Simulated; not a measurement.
# Structure of Hg₃Te₂Br₂

Hg₃Te₂Br₂ (space group I2₁3, No. 199), with a = 9.391 Å. The picture shows the structure after relaxing cell and atoms with LDA.

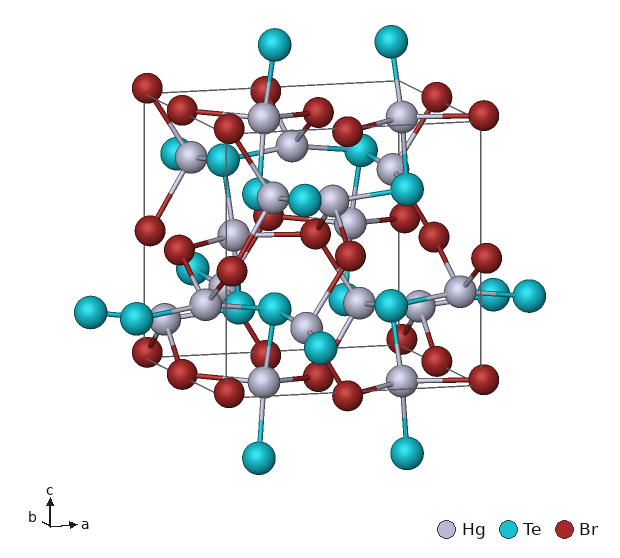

Thin lines mark the conventional cell. Atoms beyond the cell are drawn where they complete the neighbours of those inside.

**How many Br or Te atoms surround each Hg, and how far away?** Two Te and two Br, two at 2.67 Å and two at 2.96 Å.

**And seen from Te: to which atoms is it bound?** To three Hg.

**And seen from Br: to which atoms is it bound?** To three Hg.

The run says nothing on whether this crystal structure is the stable one.

Measured cost: 94 s on 4 threads of Arm Neoverse V1, shared host (cell relaxation, LDA, Hg3Te2Br2, 14 atoms, k-mesh 4×4×4, cutoff 420 eV).
